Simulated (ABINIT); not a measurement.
# Quasiparticle gap of GaP (P6_3mc) in ABINIT, part 3 of 3

Aim: the G0W0 gap of GaP (P6_3mc) on LDA, step by step.

ABINIT 10.8.3; LDA and many-body steps on it, plane waves. Known limits of the many-body steps: not at the basis limit; no spin-orbit coupling; coarse k mesh.

So far. Step 3 (Bands along the symmetry lines): The gap is 1.189 eV, as in the run before at this level. Step 4 (Empty states on the mesh, 3×3×2 mesh, 106 bands): On this mesh the gap is 1.189 eV.

## 5. Screening, 3×3×2 mesh, 98 bands, screening to 119.7 eV

The RPA dielectric matrix is built and inverted for each q.

This step: RPA screening on LDA, plane waves, norm-conserving pseudopotentials.

Contents of run.abi:

```
acell 3*1.0 Angstrom
rprim 
  3.841718884622 -0.000000000005 0.000000000000
  -1.920859442307 3.327026148284 0.000000000000
  0.000000000000 0.000000000000 6.332932730000
ntypat 2
znucl 31 15
natom 4
typat 1 1 2 2
xred 
  0.666666666667 0.333333333333 0.500054490000
  0.333333333333 0.666666666667 0.000054490000
  0.666666666667 0.333333333333 0.873945510000
  0.333333333333 0.666666666667 0.373945510000
pp_dirpath "pseudos"
pseudos "Ga.upf, P.upf"
ecut 45
ngkpt 3 3 2
nshiftk 1
shiftk 0 0 0
kptopt 1
chksymbreak 0
istwfk *1
occopt 1
irdwfk 1
optdriver 3
nband 98
ecuteps 4.4
inclvkb 2
awtr 1
symchi 1
indata_prefix "in"
outdata_prefix "out"
tmpdata_prefix "tmp"
```

Started as:

```sh
> OMP_NUM_THREADS=1 mpirun -n 4 abinit run.abi > log
```

Numbers of over 12 decimals in the logs are rounded to 6 here.

The program printed:

```text
.Version 10.8.3 of ABINIT. v10.8.2 released Aug 2026.

 Symmetries : space group P6_3 m c (#186); Bravais hP (primitive hexag.)
[... echo of the input left out ...]
== DATASET  1 ==================================================================
-   mpi_nproc: 4, omp_nthreads: 1 (-1 if OMP is not activated)

--- !DatasetInfo
iteration_state: {dtset: 1, }
dimensions: {natom: 4, nkpt: 6, mband: 98, nsppol: 1, nspinor: 1, nspden: 1, mpw: 7893, }
cutoff_energies: {ecut:  45.0, pawecutdg:  -1.0, }
electrons: {nelect:   5.20000000E+01, charge:   0.00000000E+00, occopt:   1.00000000E+00, tsmear:   1.00000000E-02, }

 SCREENING: Calculation of the susceptibility and dielectric matrices

 Based on a program developped by R.W. Godby, V. Olevano, G. Onida, and L. Reining.
 Incorporated in ABINIT by V. Olevano, G.-M. Rignanese, and M. Torrent.
.Using double precision arithmetic ; gwpc =  8

[... cell and pseudopotentials left out ...]
--------------------------------------------------------------------------------

 ==== K-mesh for the wavefunctions ====
 Number of points in the irreducible wedge :     6
[... list of points left out ...]
 Together with 12 symmetry operations and time-reversal symmetry
 yields    18 points in the full Brillouin Zone.

 ==== Q-mesh for the screening function ====
 Number of points in the irreducible wedge :     6
[... list of points left out ...]
 Together with 12 symmetry operations and time-reversal symmetry
 yields    18 points in the full Brillouin Zone.

 setmesh: FFT mesh size selected  =    25x   25x   48
          total number of points  =        30000

 vcoul_init : cutoff-mode = AUXILIARY_FUNCTION
 q-points for optical limit:   1
     1)      0.000010    0.000020    0.000030

- screening: taking advantage of time-reversal symmetry
- Maximum band index for partially occupied states nbvw = 26
- Remaining bands to be divided among processors   nbcw = 72
- Number of bands treated by each node ~18

 Number of electrons calculated from density =   52.0000; Expected =   52.0000
 average of density, n =  0.095196
 r_s =    1.3586
 omega_plasma =   29.7622 [eV]

 calculating chi0 at frequencies [eV] :
  1    0.000000E+00    0.000000E+00
  2    0.000000E+00    2.976224E+01

--------------------------------------------------------------------------------
  q-point number  1        q = ( 0.000000, 0.000000, 0.000000) [r.l.u.]
--------------------------------------------------------------------------------
[... chi0 elements left out ...]
 For q-point:  0.000010 0.000020 0.000030
  dielectric constant =  21.5851
  dielectric constant without local fields =  23.6103

  Average fulfillment of the sum rule on Im[epsilon] for q-point    1 :     31.82  [%]
[... wings left out ...]
  q-point number  2        q = ( 0.333333, 0.000000, 0.000000) [r.l.u.]
--------------------------------------------------------------------------------
[... chi0 elements left out ...]
  Average fulfillment of the sum rule on Im[epsilon] for q-point    2 :     34.14  [%]

 [... 4 further q-points ...]
```

Run time: 35 s. Hardware: 4 MPI ranks of Intel Xeon Platinum 8488C (Sapphire Rapids), shared host; peak memory 1 GiB.

This step gave:

| Item | Value |
| --- | --- |
| ε∞ with local fields, on this mesh, along the program's q direction | 21.59 |
| the same without local fields | 23.61 |
| plasma frequency | 29.76 eV |
| plane waves in the screening matrix | 245 |

Local fields lower ε∞ by 9 %. On a Γ-centred mesh this coarse the value itself is usually too large, while a short band sum pulls it down.

## 6. Self-energy, 3×3×2 mesh, 98 bands, screening to 119.7 eV

The self-energy is evaluated for the states that the input lists, and the levels follow from it, in one-shot runs by the linearised quasiparticle equation.

This step: G0W0 on LDA, plane waves, norm-conserving pseudopotentials.

Changes to run.abi since step 5:

```diff
@@ -25,8 +25,15 @@
 irdwfk 1
-optdriver 3
+optdriver 4
 nband 98
+gwcalctyp 0
+ecutsigx 45
+symsigma 1
+nkptgw 1
+kptgw 
+  0.0000000000 0.0000000000 0.0000000000
+bdgw 
+  25 28
 ecuteps 4.4
-inclvkb 2
-awtr 1
-symchi 1
+irdscr 1
+ppmodel 1
 indata_prefix "in"
```

The program printed:

```text
.Version 10.8.3 of ABINIT. v10.8.2 released Aug 2026.

 Symmetries : space group P6_3 m c (#186); Bravais hP (primitive hexag.)
[... echo of the input left out ...]
== DATASET  1 ==================================================================
-   mpi_nproc: 4, omp_nthreads: 1 (-1 if OMP is not activated)

--- !DatasetInfo
iteration_state: {dtset: 1, }
dimensions: {natom: 4, nkpt: 6, mband: 98, nsppol: 1, nspinor: 1, nspden: 1, mpw: 7893, }
cutoff_energies: {ecut:  45.0, pawecutdg:  -1.0, }
electrons: {nelect:   5.20000000E+01, charge:   0.00000000E+00, occopt:   1.00000000E+00, tsmear:   1.00000000E-02, }

 SIGMA: Calculation of the GW corrections

 Based on a program developped by R.W. Godby, V. Olevano, G. Onida, and L. Reining.
 Incorporated in ABINIT by V. Olevano, G.-M. Rignanese, and M. Torrent.
.Using double precision arithmetic ; gwpc =  8

[... cell and pseudopotentials left out ...]
--------------------------------------------------------------------------------

 ==== K-mesh for the wavefunctions ====
 Number of points in the irreducible wedge :     6
[... list of points left out ...]
 Together with 12 symmetry operations and time-reversal symmetry
 yields    18 points in the full Brillouin Zone.

 ==== Q-mesh for screening function ====
 Number of points in the irreducible wedge :     6
[... list of points left out ...]
 Together with 12 symmetry operations and time-reversal symmetry
 yields    18 points in the full Brillouin Zone.

 vcoul_init : cutoff-mode = AUXILIARY_FUNCTION
 q-points for optical limit:   1
     1)      0.000010    0.000020    0.000030
 setmesh: FFT mesh size selected  =    45x   45x   80
          total number of points  =       162000

 Number of electrons calculated from density =   52.0000; Expected =   52.0000
 average of density, n =  0.095196
 r_s =    1.3586
 omega_plasma =   29.7622 [eV]

 === KS Band Gaps ===
  >>>> For spin  1
   Minimum direct gap =   1.1884 [eV], located at k-point      :   0.0000  0.0000  0.0000
   Fundamental gap    =   1.1884 [eV], Top of valence bands at :   0.0000  0.0000  0.0000
                                       Bottom of conduction at :   0.0000  0.0000  0.0000
 SIGMA fundamental parameters:
 PLASMON POLE MODEL  1
 number of plane-waves for SigmaX                 7825
 number of plane-waves for SigmaC and W            245
 number of plane-waves for wavefunctions          7825
 number of bands                                    98
 number of independent spin polarizations            1
 number of spinorial components                      1
 number of k-points in IBZ                           6
 number of q-points in IBZ                           6
 number of symmetry operations                      12
 number of k-points in BZ                           18
 number of q-points in BZ                           18
 number of frequencies for dSigma/dE                 9
 frequency step for dSigma/dE [eV]                0.25
 number of omega for Sigma on real axis              0
 max omega for Sigma on real axis  [eV]           0.00
 zcut for avoiding poles [eV]                     0.10

 EPSILON^-1 parameters (SCR file):
 dimension of the eps^-1 matrix on file            245
 dimension of the eps^-1 matrix used               245
 number of plane-waves for wavefunctions          7825
 number of bands                                    98
 number of q-points in IBZ                           6
 number of frequencies                               2
 number of real frequencies                          1
 number of imag frequencies                          1

 matrix elements of self-energy operator (all in [eV])

 Perturbative Calculation

--- !SelfEnergy_ee
iteration_state: {dtset: 1, }
kpoint     : [   0.000,    0.000,    0.000, ]
spin       : 1
KS_gap     :    1.188
QP_gap     :    2.203
Delta_QP_KS:    1.015
data: !SigmaeeData |
     Band     E0 <VxcDFT>   SigX SigC(E0)      Z dSigC/dE  Sig(E)    E-E0       E
       25   5.178 -13.249 -15.208   1.674   0.783  -0.277 -13.472  -0.222   4.956
       26   5.178 -13.249 -15.208   1.674   0.783  -0.277 -13.472  -0.222   4.956
       27   6.366 -12.238  -7.446  -3.799   0.798  -0.253 -11.445   0.793   7.159
       28   6.783 -13.132  -8.164  -3.839   0.792  -0.263 -12.239   0.893   7.676

== END DATASET(S) ==============================================================
================================================================================

 -outvars: echo values of variables after computation  --------
           etotal      0.0000000000E+00
            nband          98
             nkpt           6
          spgroup         186
 [... the other variables as echoed above ...]

 Calculation completed.
```

The job ended after 6.6 s (4 MPI ranks; peak memory 0.88 GiB).

This step gave:

| Item | Value |
| --- | --- |
| G0W0 gap on the points computed | 2.203 eV |
| starting gap on the mesh | 1.189 eV |
| k of the valence top | 0, 0, 0 |
| k of the conduction bottom | 0, 0, 0 |
| Z at the valence top | 0.783 |
| Z at the conduction bottom | 0.798 |
| least direct G0W0 gap on the computed points | 2.203 eV |

The gap on the mesh goes from 1.19 eV to 2.20 eV, a correction of +1.01 eV.

Limits: finite bands, cutoff and mesh; no spin-orbit coupling; coarse k mesh. v1 is the top filled band, c1 the lowest empty one. Levels before and after the correction, in eV, zero at the valence-band top of each column:

```
           conduction bottom  valence top
Kohn-Sham               1.19         0.00
     G0W0               2.20         0.00
```

```
             level  energy (eV)
Kohn-Sham  Γ v2-v1        0.000
Kohn-Sham     Γ c1        1.189
Kohn-Sham     Γ c2        1.605
     G0W0  Γ v2-v1        0.000
     G0W0     Γ c1        2.203
     G0W0     Γ c2        2.720
```

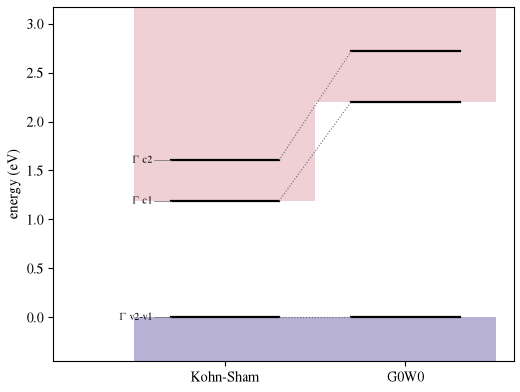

Levels before and after the correction. Shaded: valence and conduction bands.

## 7. Where the time went

Times are wall times on 4 MPI ranks of Intel Xeon Platinum 8488C (Sapphire Rapids), shared host, good to a factor of about two.

```
                          step     time  share  memory (GiB)
                  ground state     79 s   24 %          0.48
bands along the symmetry lines  2.3 min   43 %          0.63
      empty states on the mesh     68 s   21 %          0.42
                     screening     35 s   11 %           1.0
                   self-energy    6.6 s    2 %          0.88
```

## 8. Results

| Quantity | Value |
| --- | --- |
| LDA gap | 1.19 eV, direct |
| G0W0 gap on the mesh | 2.20 eV |
| GW settings | 3×3×2 mesh, 98 bands, screening to 119.7 eV, Godby-Needs plasmon pole |
| known limits | not at the basis limit; no spin-orbit coupling; coarse k mesh |

G0W0 moves the gap on the mesh from 1.19 eV to 2.20 eV (+1.01 eV), with Z of 0.78 and 0.80 at the edges. Local fields lower the RPA ε∞ on this mesh from 23.61 to 21.59; a Γ-centred mesh this coarse tends to raise both, most where the direct gap is narrow, while a short band sum lowers them. Only 1 of the mesh's irreducible points was corrected, so a valley elsewhere could overtake. The dearest step here is «bands along the symmetry lines». Bands and cutoff are finite, so the gap is not at the basis limit. The miss can reach some tenths of an eV and take either sign; the mesh is an error of its own. In the G0W0 run levels were corrected at 1 k point alone, so a gap called «on the mesh» is the least over those, and an edge elsewhere would be missed. The 3×3×2 mesh is coarse for this cell, which bears on the long-range parts of exchange and screening. The many-body steps are scalar-relativistic: spin-orbit coupling is not in them.

[Paths, hosts, dates, memory and timing lines, banners, echoed tables and standing remarks are left out of the program output.]

[Logs are printed without paths, hosts, clocks, repeated set-up lines and the standing remarks that a program may print on its own settings, such as how far it seeks lower states.]

[Runs of the session that timed out or met a known fault of the program may be left out.]

[Hosts, paths, dates, database ids (printed as entryN), source tags and the programs' standing remarks are cut or masked in the printed files.]

[G0W0 gaps are taken among the corrected bands and points alone; a level outside them can change the order at an edge.]

[Where the unnamed code stands beside ABINIT at settings called matched, ABINIT's density can come from a denser mesh and the files from another edition; pairs whose starting gaps differed by over 0.03 eV were left out, so agreement reads better than it is.]
